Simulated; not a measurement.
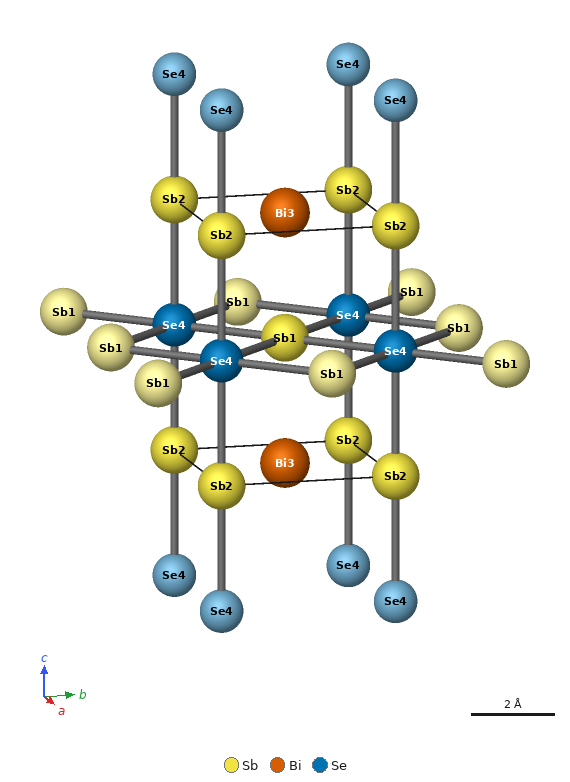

The structure as given in the input (ball-and-stick view of the cell of the calculation, seen slightly off an axis; neighbours outside the cell are drawn fainter; atoms are numbered from 1 in the order of the input). An atom can appear more than once, as a periodic image.

**Run report: BiSb$_{2}$Se, single-point calculation**

BiSb$_{2}$Se (P4/mmm, 4 atoms in the cell), computed with DFT, PBE, dispersion d4, plane waves, PAW, no spin polarisation.

The structure was made by a generator, so it may or may not be a known phase. Figures and captions count atoms from 1; the log counts them from 0 in places.

**The input**
```yaml
crystal:
  lattice:
    - [4.3952407836, 0.0, 0.0]
    - [0.0, 4.3952407836, 0.0]
    - [0.0, 0.0, 6.2396472436]
  atoms:
    - { symbol: Sb, position: [0.5, 0.5, 0.5] }
    - { symbol: Sb, position: [0.0, 0.0, 0.0] }
    - { symbol: Bi, position: [0.5, 0.5, 0.0] }
    - { symbol: Se, position: [0.0, 0.0, 0.5] }
basis:
  ecutwfc: 420
kpoints:
  mp_grid: { grid: [10, 10, 8] }
hamiltonian:
  xc: pbe
  dispersion: d4
scf:
  occupations: { method: fermi_dirac, width: 0.2 }
output:
  forces: true
  eigenvalues: true
  stress: true
```

Command:
```bash
dft run input.yaml --threads 1 --pin off --max-ram 2560MiB --backend cpu --events-out ev --progress --plain --runs-dir out
```

**Output**
```
band count auto-derived: 39 (N_el = 61.0; filled up to band 31; 37 by the electrons, moments and atoms)
Engine: dft, x86_64-unknown-linux-gnu
Pseudopotentials: kind: paw
Pseudopotential: Sb, paw, valence charge 15, recommended cutoff 420 eV (normal), Sb.paw
Pseudopotential: Bi, paw, valence charge 15, recommended cutoff 420 eV (normal), Bi.paw
Pseudopotential: Se, paw, valence charge 16, recommended cutoff 420 eV (normal), Se.paw
Functional definition: PBE
  parameter kappa = 0.804
  parameter beta = 0.06672455060314922
  exchange = pbe_x(kappa = kappa, mu = beta*pi^2/3)
  correlation = pbe_c(beta = beta)
Crystal: 4 atoms, lattice volume = 120.538 Å³
Basis set: ecut = 420 eV, 2389 PW (Γ), exchange–correlation on 60×60×90 points (8 copies of the dense FFT grid, shifted against one another)
Bands: 39, of which v1, the nominal top of the filled ones, is band 31 counted from 1 (30 counted from 0)
Symmetry: 16 space group operations
Space group: P4/mmm (ITA 123), of the structure as read, at distance tolerance 4.9e-5 Å
k-points: 105 of 800
Non-local potential: Sb, projectors of the file, l = 0: 2, l = 1: 2, l = 2: 2, l = 3: 2
Non-local potential: Bi, projectors of the file, l = 0: 2, l = 1: 2, l = 2: 2, l = 3: 2
Non-local potential: Se, projectors of the file, l = 0: 2, l = 1: 2, l = 2: 3, l = 3: 1
PAW form: soft (Blöchl's): semilocal exchange-correlation on the pseudo side does not see the compensation charge
PAW one-centre angular grid: Sb, 590 points (default); XC on 64 Gauss nodes
PAW one-centre angular grid: Bi, 590 points (default); XC on 64 Gauss nodes
PAW one-centre angular grid: Se, 590 points (default); XC on 64 Gauss nodes
Initial density: superposition of atomic densities (neutral atoms: chi_scale 0, normalization atom), corrected by the library's trained network
Initial wavefunctions: pseudopotential atomic-orbital guess
Functional: x = pbe(κ = 0.804, μ = 0.2195149727645171), c = pbe(β = 0.06672455060314922)
SCF iter   1: F=—  HF=-30836.474610 eV  |F-HF|=—  |Δ(HF+E_count)|=         —  Δρ=1.48e-3  dr2=4.97e-3  ethr=1.77e-3  ⟨swp⟩=9.1  Hψ=18539  notcnv=0
preconditioner: auto → Kerker (q_TF=auto, 2.436 Å⁻¹)  [metal: Δε(μ)=0.017 eV  Ē_g=9.283 eV  σ=0.200 eV  W_gap=0.02  n_scr=28 (ndim 8)  ℏωp=15.5 eV  f_vac=0.008  D(μ)=2.31/eV (n_scr^D=14)]
SCF iter   2: F=—  HF=-30836.471881 eV  |F-HF|=—  |Δ(HF+E_count)|=   2.73e-3  Δρ=7.04e-4  dr2=9.77e-4  ethr=8.15e-6  ⟨swp⟩=2.4  Hψ=7495  notcnv=0
SCF iter   3: F=—  HF=-30836.471818 eV  |F-HF|=—  |Δ(HF+E_count)|=   6.28e-5  Δρ=2.48e-4  dr2=1.15e-4  ethr=1.60e-6  ⟨swp⟩=2.6  Hψ=6190  notcnv=0
SCF iter   4: F=—  HF=-30836.471819 eV  |F-HF|=—  |Δ(HF+E_count)|=   5.01e-7  Δρ=8.74e-5  dr2=1.29e-5  ethr=1.89e-7  ⟨swp⟩=2.0  Hψ=4961  notcnv=0
SCF iter   5: F=—  HF=-30836.471770 eV  |F-HF|=—  |Δ(HF+E_count)|=   4.85e-5  Δρ=2.54e-5  dr2=2.07e-6  ethr=2.11e-8  ⟨swp⟩=2.0  Hψ=7343  notcnv=0
SCF iter   6: F=—  HF=-30836.471770 eV  |F-HF|=—  |Δ(HF+E_count)|=   5.20e-7  Δρ=1.64e-5  dr2=5.13e-7  ethr=3.39e-9  ⟨swp⟩=2.0  Hψ=7245  notcnv=0
SCF iter   7: F=-30836.471770 eV  HF=-30836.471770 eV  |F-HF|=5.11e-9  |Δ(HF+E_count)|=   1.49e-9  Δρ=4.18e-6  dr2=3.19e-8  ethr=1.64e-10  ⟨swp⟩=5.0  Hψ=17680  notcnv=0
SCF 1 converged in 7 iterations: F = -30836.471770 eV  dr2 = 3.19e-8
  greatest PAW one-centre occupation: 1.000 electrons in one spin orbital (limit 2), on the Se atom at site 3 (counted from 0), in its partial waves of l = 2
SCF converged after 7 iterations
Free energy (F): -30836.471770 eV
Harris-Foulkes:  -30836.471770 eV  (|F-HF|=5.11e-9)
Internal energy: -30836.173084 eV  (E = F + TS)
E sigma→0 (E₀):  -30836.322427 eV
Entropy (-TS):   -0.298686 eV (-74.672 meV/atom)
Fermi energy:    9.537609 eV
--- Per-component energies (eV) ---
  E_band       = -830.319861
  E_kinetic    = 831.104642
  E_local      = -7116.703848  (includes V_loc(G=0)·N_el)
  E_nonlocal   = 688.221340
  E_hartree    = 3127.132937
  E_xc         = -531.031500
  E_vxc        = -433.046906  (∫ρ·V_xc dr)
  E_paw        = -21724.045428  (= ΣΔE_a)
  E_vpaw       = -1054.168348  (= ΣTr[D̂ρ^β])
  E_aug_tail   = -0.001038  (compensation charges beyond the density's cutoff)
  E_ewald      = -6108.952047
  E_disp       = -1.898143  (pairwise vdW)
  E_smearing   = -0.298686  (= −TS)
  E_closure    = -0.000000  (closes the sum)
  Σ components = -30836.471770   (vs F -30836.471770, Δ=0.00e0)
--- Forces (eV/Å), atoms counted from 1 ---
  atom   1  Sb     0.00000000    -0.00000000     0.00000000
  atom   2  Sb     0.00000000     0.00000000     0.00000000
  atom   3  Bi     0.00000000     0.00000000     0.00000000
  atom   4  Se     0.00000000     0.00000000     0.00000000
  max |Σ_I F_I| component: 1.20e-28 eV/Å
--- Stress (GPa, compression-positive) ---
       -2.218665       0.000000       0.000000
        0.000000      -2.218665       0.000000
        0.000000       0.000000      -2.480231
  P = ⅓ Tr σ = -2.3059 GPa (-23.059 kbar)
--- Band table (eV; the first three rows and the last of 105) ---
  k-point 0: bands = ["-38.5533", "-38.5531", "-38.5504", "-38.5504", "-38.5491", "-19.8129", "-19.8052", "-19.7577", "-19.7577", "-19.7493", "-19.6084", "-19.5877", "-19.5877", "-19.5507", "-19.5389", "-13.3684", "-13.3495", "-13.3484", "-13.3369", "-13.3369", "-4.1876", "-2.3615", "1.1406", "3.1754", "3.9929", "5.7682", "5.7682", "7.4872", "7.5105", "7.5105", "11.8236", "11.9378", "11.9378", "12.1380", "14.3884", "14.3884", "14.7931", "14.8165", "14.8165"]
  k-point 1: bands = ["-38.5533", "-38.5531", "-38.5504", "-38.5504", "-38.5491", "-19.8129", "-19.8052", "-19.7577", "-19.7577", "-19.7491", "-19.6084", "-19.5877", "-19.5877", "-19.5507", "-19.5389", "-13.3688", "-13.3495", "-13.3484", "-13.3370", "-13.3370", "-4.1550", "-2.4219", "1.1017", "3.0328", "4.2665", "5.8109", "5.8109", "7.4318", "7.4318", "7.7702", "11.2617", "11.9598", "11.9598", "12.1906", "14.3032", "14.3032", "14.5098", "15.0332", "15.0332"]
  k-point 2: bands = ["-38.5533", "-38.5531", "-38.5504", "-38.5504", "-38.5491", "-19.8129", "-19.8052", "-19.7576", "-19.7576", "-19.7484", "-19.6084", "-19.5877", "-19.5877", "-19.5507", "-19.5389", "-13.3697", "-13.3495", "-13.3484", "-13.3371", "-13.3371", "-4.0665", "-2.5778", "1.0476", "2.7237", "4.9823", "5.9316", "5.9316", "7.2273", "7.2273", "8.4849", "10.0888", "12.0211", "12.0211", "12.3480", "13.9741", "14.0240", "14.1229", "14.1229", "15.6115"]
  k-point 104: bands = ["-38.5532", "-38.5531", "-38.5504", "-38.5504", "-38.5491", "-19.8084", "-19.8080", "-19.7581", "-19.7581", "-19.7454", "-19.6064", "-19.5885", "-19.5885", "-19.5517", "-19.5329", "-13.3741", "-13.3581", "-13.3404", "-13.3404", "-13.3289", "-3.2540", "-1.1931", "0.4907", "0.6025", "4.6703", "4.6703", "4.7829", "4.7829", "7.9210", "9.2563", "9.6691", "10.0070", "12.9597", "12.9597", "14.9313", "14.9313", "15.2966", "15.2966", "16.1037"]
```

**Summary**

- outcome: converged
- space group (tolerance 0.01 Å): P4/mmm (123)
- electrons treated: 61
- free energy: −30836.4718 eV
- Fermi energy: 9.538 eV
- gap on the k-point mesh: none (metallic)
- pressure: −2.31 GPa
- largest force (length of the vector): under 0.001 eV/Å
- hardware: 1 thread of Intel Xeon @ 2.50GHz (Skylake/Cascade Lake), 189 GiB of memory available, shared host
- wall time: 38 s
- peak memory: 0.63 GiB

**Remarks**

Settings chosen away from the usual ones: scf.occupations.method set to fermi_dirac (from gaussian); scf.occupations.width set to 0.2 (from 0.1); hamiltonian.dispersion set to d4. These settings are looser than, or depart from, a standard set-up, so the numbers are not reference values for this system. Spin–orbit coupling is left out, which matters for Bi.
